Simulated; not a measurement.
**How many bands does the GW gap of SnS (Pnma) need?**

Aim: see how the G0W0 gap of SnS (Pnma) on PBE moves with empty bands and screening cutoff, and what each rung costs.

Main program and level: unnamed code; G0W0 on PBE, plane waves, PAW.

**1. The starting structure**

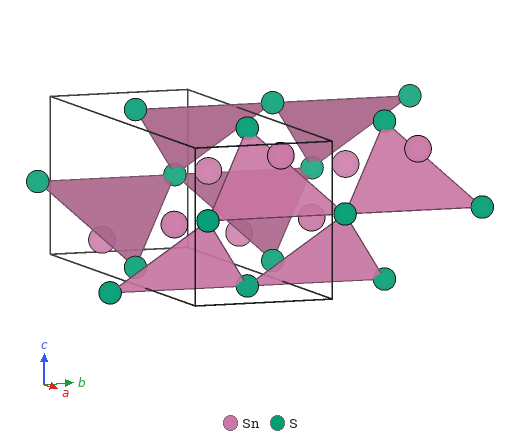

The starting structure, seen slightly off an axis (tin pink, sulfur teal). 1×2×1 cells are drawn. Some periodic images of atoms are drawn too.

The cell and positions come from the Crystallography Open Database and are kept as given unless a step says otherwise. The default PAW set here is soft_2. Its files were made with PBE.

**2. 174 empty bands, screening to 54 eV**

Now the one-shot GW correction: screening in the RPA, then the self-energy of the levels asked for.

Contents of input.yaml:

```yaml
crystal:
  lattice:
    - [11.2, 0.0, 0.0]
    - [0.0, 3.987, 0.0]
    - [0.0, 0.0, 4.334]
  atoms:
    - { symbol: Sn, position: [0.1194, 0.25, 0.1198] }
    - { symbol: Sn, position: [0.3806, 0.75, 0.6198] }
    - { symbol: Sn, position: [0.6194, 0.25, 0.3802] }
    - { symbol: Sn, position: [0.8806, 0.75, 0.8802] }
    - { symbol: S, position: [0.8508, 0.25, 0.4793] }
    - { symbol: S, position: [0.6492, 0.75, 0.9793] }
    - { symbol: S, position: [0.3508, 0.25, 0.0207] }
    - { symbol: S, position: [0.1492, 0.75, 0.5207] }
kpoints:
  mp_grid: { grid: [2, 4, 4] }
hamiltonian:
  xc: pbe
scf:
  occupations: { method: fixed }
gw:
  n_empty_bands: 174
  ecut_chi: 54
  qp_bands: [v2, c2]
  qp_kpoints: band_edges
  screening: { model: contour_deformation }
```

The run is started by

```bash
dft run input.yaml --threads 2 --pin off --max-ram 92160MiB --backend cuda --events-out ev --progress --plain --runs-dir out --devices 1 --max-vram 13GiB  # rebuilt from the run's record
```

Numbers of over 12 decimals in the logs are rounded to 6 here.

Output:

```text
GPUs: using 1 of 1 available (devices: 1).
Engine: dft, x86_64-unknown-linux-gnu
Pseudopotentials: kind: paw
Pseudopotential: Sn, paw, valence charge 14, recommended cutoff 420 eV (normal), Sn.paw
Pseudopotential: S, paw, valence charge 6, recommended cutoff 420 eV (normal), S.paw
Functional definition: PBE
  parameter kappa = 0.804
  parameter beta = 0.066725
  exchange = pbe_x(kappa = kappa, mu = beta*pi^2/3)
  correlation = pbe_c(beta = beta)
device memory: the entry about to start is reckoned to put 1.9 GiB on a device that reports 55.7 GiB free (of which the cap on the GPU budget leaves the run 13.0 GiB)
GPU FFT provider: cuFFT
GPU libraries: cuBLAS 13.8.2, cuFFT 12.4.0, cuSOLVER 12.3.4
Crystal: 8 atoms, lattice volume = 193.532 Å³
Basis set: ecut = 420 eV, 3783 PW (Γ)
Bands: 48, of which v1, the nominal top of the filled ones, is band 40 counted from 1 (39 counted from 0)
Symmetry: 8 space group operations
Space group: Pnma (ITA 62), of the structure as read, at distance tolerance 5.8e-5 Å
k-points: 18 of 32
Non-local potential: Sn, projectors of the file, l = 0: 2, l = 1: 2, l = 2: 2, l = 3: 2
Non-local potential: S, projectors of the file, l = 0: 2, l = 1: 2, l = 2: 2
PAW form: soft (Blöchl's): semilocal exchange-correlation on the pseudo side does not see the compensation charge
PAW one-centre angular grid: Sn, 590 points (default); XC on 64 Gauss nodes
PAW one-centre angular grid: S, 110 points (default); XC on 64 Gauss nodes
Initial density: superposition of atomic densities (neutral atoms: chi_scale 0, normalization atom), corrected by the library's trained network
Initial wavefunctions: pseudopotential atomic-orbital guess
GPU buffer pool allocated for 60750 grid points (all kernels)
GPU transforms: local potential and band sums: pruned to the plane-wave sphere, on 75×27×30
Functional: x = pbe(κ = 0.804, μ = 0.219515), c = pbe(β = 0.066725)
SCF iter   1: F=—  HF=-27708.697787 eV  |F-HF|=—  |Δ(HF+E_count)|=         —  Δρ=1.55e-3  dr2=6.80e-3  ethr=1.77e-3  ⟨swp⟩=4.7  Hψ=2938  notcnv=0  defer=99
preconditioner: auto → Resta (q_TF=auto, 2.355 Å⁻¹)  ε∞=3.2  [insulator: Δε(μ)=0.979 eV  Ē_g=16.259 eV  n_scr=48 (ndim 8)  ℏωp=23.9 eV  f_vac=0.000  ε∞_Penn≈3.2]
SCF iter   2: F=—  HF=-27708.694320 eV  |F-HF|=—  |Δ(HF+E_count)|=   3.47e-3  Δρ=6.71e-4  dr2=5.91e-4  ethr=8.50e-6  ⟨swp⟩=2.7  Hψ=1795  notcnv=0  defer=103
SCF iter   3: F=—  HF=-27708.694637 eV  |F-HF|=—  |Δ(HF+E_count)|=   3.17e-4  Δρ=3.49e-4  dr2=1.49e-4  ethr=7.39e-7  ⟨swp⟩=2.6  Hψ=1565  notcnv=0  defer=103
SCF iter   4: F=—  HF=-27708.694839 eV  |F-HF|=—  |Δ(HF+E_count)|=   2.02e-4  Δρ=6.57e-5  dr2=6.67e-6  ethr=1.87e-7  ⟨swp⟩=2.0  Hψ=1121  notcnv=0  defer=80
SCF iter   5: F=—  HF=-27708.694846 eV  |F-HF|=—  |Δ(HF+E_count)|=   7.46e-6  Δρ=1.12e-5  dr2=1.91e-7  ethr=8.34e-9  ⟨swp⟩=2.5  Hψ=1353  notcnv=0  defer=64
SCF iter   6: F=-27708.694846 eV  HF=-27708.694846 eV  |F-HF|=3.04e-9  |Δ(HF+E_count)|=   1.77e-7  Δρ=3.09e-6  dr2=1.56e-8  ethr=1.25e-10  ⟨swp⟩=10.6  Hψ=3367  notcnv=0
SCF 1 converged in 6 iterations: F = -27708.694846 eV  dr2 = 1.56e-8
  greatest PAW one-centre occupation: 0.992 electrons in one spin orbital (limit 2), on the Sn atom at site 3 (counted from 0), in its partial waves of l = 2
device memory: the entry about to start is reckoned to put 2.2 GiB (of the 2.3 GiB reckoned in all, the device holds 0.1 GiB already) on a device that reports 57.8 GiB free (of which the cap on the GPU budget leaves the run 12.9 GiB)
NSCF: frozen V_eff on 18 k-points
the band table was solved once the SCF had ended and its energy, with any forces and stress, was formed, with the checks that follow a solve (3277 applications of the Hamiltonian). They found nothing against the state; the energy, forces and stress were not computed again (output.eigenvalues in the input reference)
device memory: the entry about to start is reckoned to put 3.0 GiB on a device that reports 57.6 GiB free (of which the cap on the GPU budget leaves the run 13.0 GiB)
NSCF: frozen V_eff on 18 k-points
G₀W₀ screening: q 1/18
[... further progress lines ...]
SCF converged after 6 iterations
Free energy (F): -27708.694846 eV
Harris-Foulkes:  -27708.694846 eV  (|F-HF|=3.04e-9)
Internal energy: -27708.694846 eV  (E = F + TS)
E sigma→0 (E₀):  -27708.694846 eV
Fermi energy:    8.232163 eV
--- Per-component energies (eV) ---
  E_band       = -404.477686
  E_kinetic    = 1169.139425
  E_local      = -4299.749603  (includes V_loc(G=0)·N_el)
  E_nonlocal   = -16.121821
  E_hartree    = 2451.349219
  E_xc         = -1921.410298
  E_vxc        = -736.144904  (∫ρ·V_xc dr)
  E_paw        = -18936.431122  (= ΣΔE_a)
  E_vpaw       = -1424.298449  (= ΣTr[D̂ρ^β])
  E_aug_tail   = 0.000005  (compensation charges beyond the density's cutoff)
  E_ewald      = -6155.470652
  E_smearing   = -0.000000  (= −TS)
  E_closure    = 0.000000  (closes the sum)
  Σ components = -27708.694846   (vs F -27708.694846, Δ=0.00e0)
--- Band table (eV; the first three rows and the last of 18) ---
  k-point 0: bands = [... 36 lower, 6.3685, 7.0867, 7.4820, 7.7446, 9.2216, 11.2101, 11.2567, 11.3265, ... 4 higher]
  k-point 1: bands = [... 36 lower, 6.9298, 7.1258, 7.7107, 8.0019, 9.6840, 9.7823, 10.7687, 10.8885, ... 4 higher]
  k-point 2: bands = [... 36 lower, 7.3062, 7.3062, 8.1938, 8.1938, 9.7886, 9.7886, 10.2701, 10.2701, ... 4 higher]
  k-point 17: bands = [... 36 lower, 6.6208, 6.6208, 6.6208, 6.6208, 10.9260, 10.9260, 10.9260, 10.9260, ... 4 higher]
--- G₀W₀: contour deformation, 6 samples at zero and on the imaginary axis and 1 off it, 32 q-points, 174 empty bands' worth ---
  eigenvalues of the whole cell's RPA ε∞ on this k-mesh (on a slab, of 1 + 4πα/V) = 12.5924, 13.2358, 17.4557; static W/v taken at q = 0 is 0.071714
  bands read: the sum over 214 bands ends inside a degenerate multiplet in 3 slots, whose members it reads at an even weight; the widest, k=15: bands 213 to 216 (counted from 1) at 2/4 each
  gw.qp_kpoints: band_edges: 10 of 18 stored k-points solved, in 1 pass; an edge of the gap read off the rows below is read off those points alone
    valence top: of the k-points left out ik 13 came nearest to being solved in a further pass, in band 40 (counted from 1, as in the quasiparticle table): it holds the edge there only if its correction is more favourable than any solved in that band by at least 0.572 eV; those differ by 0.207 eV
    conduction bottom: of the k-points left out ik 5 came nearest to being solved in a further pass, in band 42 (counted from 1, as in the quasiparticle table): it holds the edge there only if its correction is more favourable than any solved in that band by at least 0.652 eV; those differ by 0.119 eV
    ik  band        ε_KS         Σx   Σc(E_QP)       V_xc       Z   E_QP_lin       E_QP  E_QP is
     0    39      7.4820   -16.8428     2.0692   -14.7604  0.7408     7.4687     7.4687  root
     0    40      7.7446   -16.7957     1.7872   -15.0590  0.7455     7.7950     7.7951  root
     0    41      9.2216    -8.2328    -3.1590   -11.7273  0.7797     9.5587     9.5571  root
     0    42     11.2101    -6.8479    -3.8712   -11.0023  0.7669    11.4950    11.4932  root
     1    39      7.7107   -16.3673     1.5518   -14.8733  0.7494     7.7683     7.7684  root
     1    40      8.0019   -16.5083     1.3037   -15.3126  0.7541     8.1098     8.1100  root
     1    41      9.6840    -8.4111    -3.3222   -12.1286  0.7757    10.0819    10.0793  root
     1    42      9.7823    -8.7101    -3.2569   -12.3099  0.7765    10.1270    10.1252  root
     2    39      8.1938   -15.5820     0.7378   -14.9979  0.7630     8.3472     8.3475  root
     2    40      8.1938   -15.5820     0.7378   -14.9979  0.7630     8.3472     8.3475  root
     2    41      9.7886    -9.1846    -3.1379   -12.7018  0.7742    10.1703    10.1680  root
     2    42      9.7886    -9.1846    -3.1379   -12.7018  0.7742    10.1703    10.1680  root
     3    39      7.4974   -15.9076     1.5428   -14.3510  0.7493     7.4837     7.4837  root
     3    40      8.0349   -16.3869     1.1292   -15.3693  0.7586     8.1463     8.1465  root
     3    41      9.4510    -8.4701    -3.1444   -11.9069  0.7761     9.7446     9.7434  root
     3    42      9.7129    -8.1631    -3.3719   -11.9076  0.7771    10.0878    10.0854  root
     4    39      7.4033   -15.7993     1.5035   -14.2826  0.7511     7.3900     7.3900  root
     4    40      7.6588   -16.2160     1.4990   -14.7400  0.7523     7.6818     7.6818  root
     4    41      9.5633    -9.0491    -3.2333   -12.6937  0.7765     9.9773     9.9747  root
     4    42     10.1649    -8.2038    -3.4371   -12.0207  0.7712    10.5473    10.5446  root
     6    39      7.3469   -16.1488     1.6118   -14.5129  0.7514     7.3228     7.3228  root
     6    40      7.3469   -16.1488     1.6118   -14.5129  0.7514     7.3228     7.3228  root
     6    41      9.5514    -8.1889    -3.2376   -11.7260  0.7761     9.8523     9.8509  root
     6    42      9.5514    -8.1889    -3.2376   -11.7260  0.7761     9.8523     9.8509  root
[...]
12    39      7.7527   -16.3180     1.4712   -14.8966  0.7515     7.8025     7.8025  root
    12    40      7.7527   -16.3180     1.4712   -14.8966  0.7515     7.8025     7.8025  root
    12    41     10.0790    -8.7970    -3.2747   -12.4266  0.7687    10.4363    10.4338  root
    12    42     10.0790    -8.7970    -3.2747   -12.4266  0.7687    10.4363    10.4338  root
    15    39      7.1934   -15.4274     1.4777   -13.9044  0.7518     7.1482     7.1482  root
    15    40      7.1934   -15.4274     1.4777   -13.9044  0.7518     7.1482     7.1482  root
    15    41      9.9287    -9.4222    -3.2108   -13.0351  0.7701    10.3336    10.3308  root
    15    42      9.9287    -9.4222    -3.2108   -13.0351  0.7701    10.3336    10.3308  root
```

Wall time 20 s (1 × NVIDIA H100 80GB HBM3 (shared by 6 runs) with 2 threads of AMD EPYC 7R13 (Zen 3), shared host); peak memory 1.5 GiB.

In the SCF lines HF is the Harris–Foulkes energy and dr2 the Hartree energy of the density residual, in eV; the loop may stop once dr2 is under the threshold and the program's other checks hold. Hψ counts applications of the Hamiltonian.

This step gave:

| Quantity | Value |
| --- | --- |
| bands summed | 214 |
| RPA ε∞ on this mesh (eigenvalues) | 12.59, 13.24, 17.46 |
| plane waves in the screening matrix | 189 |
| q-points in the mesh | 32 |
| G0W0 gap on the mesh | 1.163 eV |
| k of the valence top | -0.5, 0, -0.5 |
| k of the conduction bottom | 0, 0, 0 |
| starting gap on the mesh | 0.9894 eV |
| Z at the valence top | 0.7622 |
| Z at the conduction bottom | 0.7797 |
| least direct G0W0 gap on the computed points | 1.597 eV |

The gap on the mesh goes from 0.99 eV to 1.16 eV, a correction of +0.17 eV. Between the two edge states, bare exchange in place of the xc potential would open the gap by 4.16 eV, and correlation takes back 3.99 eV.

**3. 493 empty bands, screening to 108 eV**

Another rung: the empty bands reach about as high as the screening cutoff, so the two stay in balance.

input.yaml: that of step 2 with these lines changed.

```diff
@@ -21,4 +21,4 @@
 gw:
-  n_empty_bands: 174
-  ecut_chi: 54
+  n_empty_bands: 493
+  ecut_chi: 108
   qp_bands: [v2, c2]
```

Output:

```text
GPUs: using 1 of 1 available (devices: 1).
[...]
GPU FFT provider: cuFFT
GPU libraries: cuBLAS 13.8.2, cuFFT 12.4.0, cuSOLVER 12.3.4
Crystal: 8 atoms, lattice volume = 193.532 Å³
Basis set: ecut = 420 eV, 3783 PW (Γ)
Bands: 48, of which v1, the nominal top of the filled ones, is band 40 counted from 1 (39 counted from 0)
Symmetry: 8 space group operations
[...]
k-points: 18 of 32
[...]
GPU buffer pool allocated for 60750 grid points (all kernels)
[...]
SCF iter   1: F=—  HF=-27708.697787 eV  |F-HF|=—  |Δ(HF+E_count)|=         —  Δρ=1.55e-3  dr2=6.80e-3  ethr=1.77e-3  ⟨swp⟩=4.7  Hψ=2938  notcnv=0  defer=99
[...]
SCF iter   6: F=-27708.694846 eV  HF=-27708.694846 eV  |F-HF|=3.04e-9  |Δ(HF+E_count)|=   1.77e-7  Δρ=3.09e-6  dr2=1.56e-8  ethr=1.25e-10  ⟨swp⟩=10.6  Hψ=3367  notcnv=0
SCF 1 converged in 6 iterations: F = -27708.694846 eV  dr2 = 1.56e-8
[...]
NSCF: frozen V_eff on 18 k-points
[...]
G₀W₀ screening: q 1/18
[... further progress lines ...]
SCF converged after 6 iterations
Free energy (F): -27708.694846 eV
[...]
Internal energy: -27708.694846 eV  (E = F + TS)
E sigma→0 (E₀):  -27708.694846 eV
Fermi energy:    8.232163 eV
[...]
--- Band table (eV; the first three rows and the last of 18) ---
  k-point 0: bands = [... 36 lower, 6.3685, 7.0867, 7.4820, 7.7446, 9.2216, 11.2101, 11.2567, 11.3265, ... 4 higher]
  k-point 1: bands = [... 36 lower, 6.9298, 7.1258, 7.7107, 8.0019, 9.6840, 9.7823, 10.7687, 10.8885, ... 4 higher]
  k-point 2: bands = [... 36 lower, 7.3062, 7.3062, 8.1938, 8.1938, 9.7886, 9.7886, 10.2701, 10.2701, ... 4 higher]
  k-point 17: bands = [... 36 lower, 6.6208, 6.6208, 6.6208, 6.6208, 10.9260, 10.9260, 10.9260, 10.9260, ... 4 higher]
[...]
0    39      7.4820   -16.8428     1.7174   -14.7604  0.7350     7.1141     7.1170  root
     0    40      7.7446   -16.7957     1.4150   -15.0590  0.7397     7.4209     7.4229  root
     0    41      9.2216    -8.2328    -3.4552   -11.7273  0.7775     9.2609     9.2608  root
     0    42     11.2101    -6.8479    -4.1265   -11.0023  0.7641    11.2380    11.2379  root
     1    39      7.7107   -16.3673     1.1813   -14.8733  0.7440     7.3962     7.3980  root
     1    40      8.0019   -16.5083     0.9077   -15.3126  0.7485     7.7126     7.7139  root
     1    41      9.6840    -8.4111    -3.6314   -12.1286  0.7731     9.7703     9.7701  root
     1    42      9.7823    -8.7101    -3.5513   -12.3099  0.7735     9.8308     9.8308  root
[...]
15    39      7.1934   -15.4274     1.1363   -13.9044  0.7478     6.8038     6.8068  root
    15    40      7.1934   -15.4274     1.1363   -13.9044  0.7478     6.8038     6.8068  root
    15    41      9.9287    -9.4222    -3.5346   -13.0351  0.7666    10.0071    10.0070  root
    15    42      9.9287    -9.4222    -3.5346   -13.0351  0.7666    10.0071    10.0070  root
```

The job ended after 40 s (1 × NVIDIA H100 80GB HBM3 (shared by 6 runs) with 2 threads; peak memory 2.5 GiB; 68 s of CPU time).

Numbers from this step:

- bands summed: 533
- RPA ε∞ on this mesh (eigenvalues): 12.52, 13.16, 17.38
- plane waves in the screening matrix: 491
- q-points in the mesh: 32
- G0W0 gap on the mesh: 1.282 eV
- k of the valence top: -0.5, 0, -0.5
- k of the conduction bottom: 0, 0, 0
- starting gap on the mesh: 0.9894 eV
- Z at the valence top: 0.7573
- Z at the conduction bottom: 0.7775
- least direct G0W0 gap on the computed points: 1.733 eV

Against the run with 2×4×4 mesh, 174 empty bands, screening to 54 eV, the gap moves by +0.12 eV.

**4. 1061 empty bands, screening to 180 eV**

input.yaml: that of step 3 with these lines changed.

```diff
@@ -21,4 +21,4 @@
 gw:
-  n_empty_bands: 493
-  ecut_chi: 108
+  n_empty_bands: 1061
+  ecut_chi: 180.0
   qp_bands: [v2, c2]
```

Output:

```text
GPUs: using 1 of 1 available (devices: 1).
[...]
GPU FFT provider: cuFFT
GPU libraries: cuBLAS 13.8.2, cuFFT 12.4.0, cuSOLVER 12.3.4
Crystal: 8 atoms, lattice volume = 193.532 Å³
Basis set: ecut = 420 eV, 3783 PW (Γ)
Bands: 48, of which v1, the nominal top of the filled ones, is band 40 counted from 1 (39 counted from 0)
Symmetry: 8 space group operations
[...]
k-points: 18 of 32
[...]
1    42      9.7823    -8.7101    -3.6967   -12.3099  0.7728     9.6855     9.6853  root
[...]
15    39      7.1934   -15.4274     0.9602   -13.9044  0.7469     6.6239     6.6307  root
    15    40      7.1934   -15.4274     0.9602   -13.9044  0.7469     6.6239     6.6307  root
    15    41      9.9287    -9.4222    -3.6990   -13.0351  0.7658     9.8427     9.8426  root
    15    42      9.9287    -9.4222    -3.6990   -13.0351  0.7658     9.8427     9.8426  root
[key lines of the parts left out:]
SCF converged after 6 iterations
Free energy (F): -27708.694846 eV
Fermi energy:    8.232163 eV
```

Elapsed: 55 s, on 1 × NVIDIA H100 80GB HBM3 (shared by 6 runs) with 2 threads; peak memory 5.4 GiB.

Numbers from this step:

```
bands summed                                 : 1101
RPA ε∞ on this mesh (eigenvalues)            : 12.51, 13.14, 17.36
plane waves in the screening matrix          : 1065
G0W0 gap on the mesh                         : 1.369 eV
k of the valence top                         : -0.5, 0, -0.5
k of the conduction bottom                   : 0, 0, 0
starting gap on the mesh                     : 0.9894 eV
least direct G0W0 gap on the computed points : 1.820 eV
```

Against the run with 2×4×4 mesh, 493 empty bands, screening to 108 eV, the gap moves by +0.09 eV.

**5. Changing the frequency model: 2×4×4 mesh, 1061 empty bands, screening to 180 eV, plasmon pole**

A plasmon pole stands in for the full frequency dependence of the screening; this run shows what that costs in accuracy.

input.yaml: that of step 4 with these lines changed.

```diff
@@ -25,2 +25,2 @@
   qp_kpoints: band_edges
-  screening: { model: contour_deformation }
+  screening: { model: godby_needs }
```

Output:

```text
GPUs: using 1 of 1 available (devices: 1).
[...]
GPU FFT provider: cuFFT
GPU libraries: cuBLAS 13.8.2, cuFFT 12.4.0, cuSOLVER 12.3.4
Crystal: 8 atoms, lattice volume = 193.532 Å³
Basis set: ecut = 420 eV, 3783 PW (Γ)
Bands: 48, of which v1, the nominal top of the filled ones, is band 40 counted from 1 (39 counted from 0)
Symmetry: 8 space group operations
[...]
k-points: 18 of 32
[...]
1    42      9.7823    -8.7101    -3.6665   -12.3099  0.7945     9.7156     9.7156  root
[...]
15    39      7.1934   -15.4274     0.9873   -13.9044  0.7774     6.6562     6.6577  root
    15    40      7.1934   -15.4274     0.9873   -13.9044  0.7774     6.6562     6.6577  root
    15    41      9.9287    -9.4222    -3.6742   -13.0351  0.7898     9.8674     9.8674  root
    15    42      9.9287    -9.4222    -3.6742   -13.0351  0.7898     9.8674     9.8674  root
[key lines of the parts left out:]
SCF converged after 6 iterations
Free energy (F): -27708.694846 eV
Fermi energy:    8.232163 eV
```

It took 2.1 min on 1 × NVIDIA H100 80GB HBM3 (shared by 6 runs) with 2 threads; peak memory 6.2 GiB; 3.6 min of CPU time.

This step gave:

```
bands summed                                 : 1101
plasmon-pole fit frequency                   : 23.87 eV
RPA ε∞ on this mesh (eigenvalues)            : 12.51, 13.14, 17.36
plane waves in the screening matrix          : 1065
G0W0 gap on the mesh                         : 1.328 eV
k of the valence top                         : -0.5, 0, -0.5
k of the conduction bottom                   : 0, 0, 0
starting gap on the mesh                     : 0.9894 eV
least direct G0W0 gap on the computed points : 1.754 eV
```

Against the run with 2×4×4 mesh, 1061 empty bands, screening to 180 eV, the gap moves by −0.04 eV.

(Continued in part 2 of 2.)

[Paths, hosts, dates, memory and timing lines, banners, echoed tables and standing remarks are left out of the program output.]

[Logs are printed without paths, hosts, clocks, repeated set-up lines and the standing remarks that a program may print on its own settings, such as how far it seeks lower states.]

[Runs of the session that timed out or met a known fault of the program may be left out.]

[Cells called generated may have been cut or substituted from an entry of the Crystallography Open Database or the Materials Project.]

[Hosts, paths, dates, database ids (printed as entryN), source tags and the programs' standing remarks are cut or masked in the printed files.]
